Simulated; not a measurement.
## Run report: MgI₂, single-point calculation

The run: single-point calculation of MgI₂ (3 atoms in the cell). Method and program: DFT, r2SCAN, PAW with the program's default frozen-core files, scalar-relativistic; levels at fixed fractional wave vectors of a strained or displaced cell, no spin polarisation.

The structure derives from an entry of the Crystallography Open Database. It belongs to a series of runs on one base structure; here: under 7 GPa.

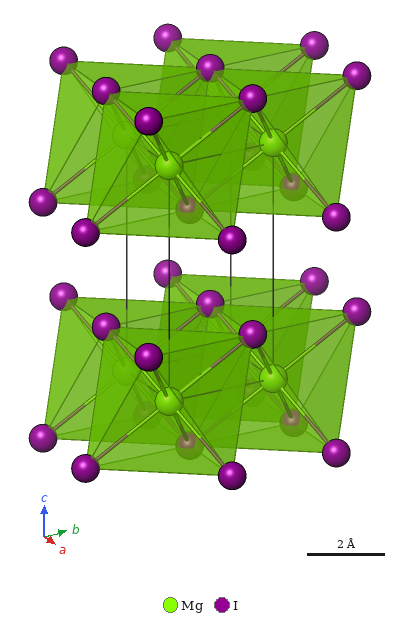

*The input geometry (polyhedral view of the cell of the calculation, seen slightly off an axis; polyhedra are completed across the faces of the cell).*

## Key numbers

- outcome: converged
- space group (tolerance 0.01 Å): P-3m1 (164)
- electrons treated: 44
- free energy: −16985.7799 eV
- Fermi energy: 7.299 eV
- gap on the k-point mesh: 3.81 eV
- pressure: 6.99 GPa
- largest force (length of the vector): 0.001 eV/Å
- hardware: 1 thread of Arm Neoverse V1, 112 GiB of memory available, shared host
- wall time: 14 s
- peak memory: 0.54 GiB

## Remarks

The cell is under a pressure of 7.0 GPa at this level, so it is not at its equilibrium volume.

## Input file
```yaml
crystal:
  lattice:
    - [3.9528630145, 0.0, 0.0]
    - [-1.97643150725, 3.42327978823, 0.0]
    - [0.0, 0.0, 6.3194369731]
  atoms:
    - { symbol: Mg, position: [0.0, 0.0, 0.0] }
    - { symbol: I, position: [0.333333333333, 0.666666666667, 0.262257456383] }
    - { symbol: I, position: [0.666666666667, 0.333333333333, 0.737742543617] }
kpoints:
  mp_grid: { grid: [6, 6, 4] }
scf:
  occupations: { method: fixed }
  convergence: { dr2_threshold: 1.0e-10 }
hamiltonian:
  xc: r2scan
  pseudopotentials: { kind: paw }
output:
  forces: true
  stress: true
  eigenstates:
    kpoints:
      - [0.0, 0.0, 0.0]
      - [0.520470637, -0.520470637, -0.317427025]
      - [0.0, 0.520470637, -0.317427025]
      - [0.520470637, 0.0, 0.317427025]
      - [-0.666666667, 0.333333333, 0.0]
      - [0.0, 0.0, -0.5]
      - [-0.5, 0.0, 0.0]
      - [-0.5, 0.5, 0.0]
      - [0.0, -0.5, 0.0]
      - [-0.5, 0.0, -0.5]
      - [-0.5, 0.5, 0.5]
      - [0.0, -0.5, 0.5]
  eigenvalues: true
```

Launched with:
```bash
dft run input.yaml --threads 1 --pin off --max-ram 3072MiB --backend cpu --events-out ev --progress --plain --runs-dir out
```

## Output
```
Engine: dft, aarch64-unknown-linux-gnu
Pseudopotentials: kind: paw
Pseudopotential: Mg, paw, valence charge 10, recommended cutoff 500 eV (meta_gga), Mg.paw
Pseudopotential: I, paw, valence charge 17, recommended cutoff 500 eV (meta_gga), I.paw
Functional definition: r2SCAN
  parameter k0 = 0.174
  parameter k1 = 0.065
  parameter a1 = 4.9479
  exchange = r2scan_x(k0 = k0, k1 = k1, a1 = a1)
  correlation = r2scan_c
Crystal: 3 atoms, lattice volume = 85.513 Å³
Basis set: ecut = 500 eV, 2177 PW (Γ), exchange–correlation on 120×120×192 points (64 copies of the dense FFT grid, shifted against one another)
Bands: 27, of which v1, the nominal top of the filled ones, is band 22 counted from 1 (21 counted from 0)
Symmetry: 12 space group operations
Space group: P-3m1 (ITA 164), of the structure as read, at distance tolerance 4.4e-5 Å
k-points: 24 of 144
Non-local potential: Mg, projectors of the file, l = 0: 3, l = 1: 2, l = 2: 1
Non-local potential: I, projectors of the file, l = 0: 2, l = 1: 2, l = 2: 2, l = 3: 2
PAW form: soft (Blöchl's): semilocal exchange-correlation on the pseudo side does not see the compensation charge
PAW frozen core: Mg, regenerated for the run's functional (the file was generated under x = pbe(κ = 0.804, μ = 0.2195149727645171), c = pbe(β = 0.06672455060314922))
PAW frozen core: I, regenerated for the run's functional (the file was generated under x = pbe(κ = 0.804, μ = 0.2195149727645171), c = pbe(β = 0.06672455060314922))
PAW one-centre angular grid: Mg, 302 points (default); XC on 224 Gauss nodes
PAW one-centre angular grid: I, 590 points (default); XC on 160 Gauss nodes
Initial density: superposition of atomic densities (neutral atoms: chi_scale 0, normalization atom), corrected by the library's trained network
Initial wavefunctions: pseudopotential atomic-orbital guess
Functional: x = r2scan, c = r2scan; τ floored in thin density (d = 2e-4 eV/Å³)
SCF iter   1: F=—  HF=-16985.728620 eV  |F-HF|=—  |Δ(HF+E_count)|=         —  Δρ=4.60e-3  dr2=1.31e-2  dr2_τ=3.57e-3  ethr=1.77e-3  ⟨swp⟩=5.0  Hψ=2506  notcnv=0  defer=64
preconditioner: auto → Resta (q_TF=auto, 2.442 Å⁻¹)  ε∞=3.0  [insulator: Δε(μ)=3.776 eV  Ē_g=11.422 eV  n_scr=22 (ndim 8)  ℏωp=16.1 eV  f_vac=0.023  ε∞_Penn≈3.0]
SCF iter   2: F=—  HF=-16985.779881 eV  |F-HF|=—  |Δ(HF+E_count)|=   5.13e-2  Δρ=2.24e-3  dr2=4.71e-3  dr2_τ=7.12e-5  ethr=2.98e-5  ⟨swp⟩=3.0  Hψ=1469  notcnv=0  defer=69
SCF iter   3: F=—  HF=-16985.779757 eV  |F-HF|=—  |Δ(HF+E_count)|=   1.24e-4  Δρ=5.87e-4  dr2=2.69e-4  dr2_τ=1.39e-5  ethr=1.07e-5  ⟨swp⟩=3.4  Hψ=1216  notcnv=0  defer=69
SCF iter   4: F=—  HF=-16985.779847 eV  |F-HF|=—  |Δ(HF+E_count)|=   9.00e-5  Δρ=1.47e-4  dr2=1.62e-5  dr2_τ=4.58e-7  ethr=6.11e-7  ⟨swp⟩=2.0  Hψ=847  notcnv=0  defer=69
SCF iter   5: F=—  HF=-16985.779852 eV  |F-HF|=—  |Δ(HF+E_count)|=   4.64e-6  Δρ=2.74e-5  dr2=5.90e-7  dr2_τ=2.43e-8  ethr=3.68e-8  ⟨swp⟩=2.7  Hψ=1056  notcnv=0  defer=68
SCF iter   6: F=—  HF=-16985.779851 eV  |F-HF|=—  |Δ(HF+E_count)|=   1.08e-6  Δρ=6.91e-6  dr2=3.83e-8  dr2_τ=1.28e-9  ethr=1.34e-9  ⟨swp⟩=2.0  Hψ=1136  notcnv=0  defer=68
SCF iter   7: F=—  HF=-16985.779851 eV  |F-HF|=—  |Δ(HF+E_count)|=   1.15e-8  Δρ=2.07e-6  dr2=4.66e-9  dr2_τ=7.24e-11  ethr=8.70e-11  ⟨swp⟩=2.0  Hψ=1128  notcnv=0  defer=68
SCF iter   8: F=—  HF=-16985.779851 eV  |F-HF|=—  |Δ(HF+E_count)|=   1.12e-9  Δρ=3.76e-7  dr2=1.05e-10  dr2_τ=3.06e-12  ethr=1.06e-11  ⟨swp⟩=3.0  Hψ=1046  notcnv=0  defer=68
SCF iter   9: F=-16985.779851 eV  HF=-16985.779851 eV  |F-HF|=0.00e0  |Δ(HF+E_count)|=  7.28e-11  Δρ=1.40e-7  dr2=1.61e-11  dr2_τ=2.21e-13  ethr=1.00e-12  ⟨swp⟩=12.8  Hψ=3637  notcnv=0
SCF 1 converged in 9 iterations: F = -16985.779851 eV  dr2 = 1.61e-11
  greatest PAW one-centre occupation: 1.000 electrons in one spin orbital (limit 2), on the Mg atom at site 0 (counted from 0), in its partial waves of l = 0
NSCF: frozen V_eff on 12 k-points
SCF converged after 9 iterations
Free energy (F): -16985.779851 eV
Harris-Foulkes:  -16985.779851 eV  (|F-HF|=0.00e0)
Internal energy: -16985.779851 eV  (E = F + TS)
E sigma→0 (E₀):  -16985.779851 eV
Fermi energy:    7.298645 eV
--- Per-component energies (eV) ---
  E_band       = -1073.443762
  E_kinetic    = 457.666986
  E_local      = -5198.827340  (includes V_loc(G=0)·N_el)
  E_nonlocal   = -84.739521
  E_hartree    = 2477.935180
  E_xc         = -271.459871
  E_vxc        = -321.596201  (∫ρ·V_xc dr)
  E_paw        = -9974.756190  (= ΣΔE_a)
  E_vpaw       = -900.349230  (= ΣTr[D̂ρ^β])
  E_aug_tail   = -0.000060  (compensation charges beyond the density's cutoff)
  E_vtau       = 18.531078  (kinetic-family band-sum trace: ∫τ·v_τ [+ j·A + Jᵃ·Aᵃ] dr)
  E_ewald      = -4391.718933
  E_core_change = 0.119898  (= ΣΔE_core)
  E_smearing   = -0.000000  (= −TS)
  E_closure    = -0.000000  (closes the sum)
  Σ components = -16985.779851   (vs F -16985.779851, Δ=0.00e0)
--- Forces (eV/Å), atoms counted from 1 ---
  atom   1  Mg     0.00000000     0.00000000     0.00000000
  atom   2  I      0.00000000    -0.00000000     0.00053146
  atom   3  I      0.00000000     0.00000000    -0.00053146
  max |Σ_I F_I| component: 2.63e-31 eV/Å
--- Stress (GPa, compression-positive) ---
        6.993735       0.000000      -0.000000
       -0.000000       6.993735       0.000000
       -0.000000       0.000000       6.991843
  P = ⅓ Tr σ = 6.9931 GPa (69.931 kbar)
--- Band table (eV; the first three rows and the last of 24) ---
  k-point 0: bands = ["-70.9867", "-37.7229", "-37.7229", "-37.7225", "-37.7225", "-37.7149", "-37.7149", "-37.7141", "-37.7141", "-37.7124", "-37.7118", "-36.0888", "-36.0888", "-36.0844", "-6.2071", "-5.0092", "2.4291", "6.4483", "6.4483", "7.0633", "7.0633", "7.2986", "12.2545", "12.5304", "14.6454", "14.6454", "15.1082"]
  k-point 1: bands = ["-70.9867", "-37.7236", "-37.7236", "-37.7218", "-37.7218", "-37.7149", "-37.7149", "-37.7142", "-37.7142", "-37.7123", "-37.7119", "-36.0888", "-36.0888", "-36.0844", "-6.0676", "-5.2261", "2.9973", "6.2901", "6.5338", "6.5338", "6.9711", "6.9711", "12.6410", "12.8683", "14.4210", "14.4210", "15.3208"]
  k-point 2: bands = ["-70.9867", "-37.7239", "-37.7239", "-37.7215", "-37.7215", "-37.7149", "-37.7149", "-37.7142", "-37.7142", "-37.7121", "-37.7121", "-36.0888", "-36.0888", "-36.0844", "-5.7529", "-5.6142", "4.2275", "4.7320", "6.7198", "6.7198", "6.7783", "6.7783", "12.8590", "13.1619", "14.2693", "14.2693", "15.2757"]
  k-point 23: bands = ["-70.9867", "-37.7233", "-37.7221", "-37.7221", "-37.7212", "-37.7146", "-37.7146", "-37.7144", "-37.7141", "-37.7106", "-37.7106", "-36.0908", "-36.0908", "-36.0830", "-4.8007", "-4.8007", "3.3908", "3.3908", "3.4372", "3.9798", "6.4632", "6.4632", "13.0200", "13.1314", "13.1314", "14.6195", "16.4476"]
```
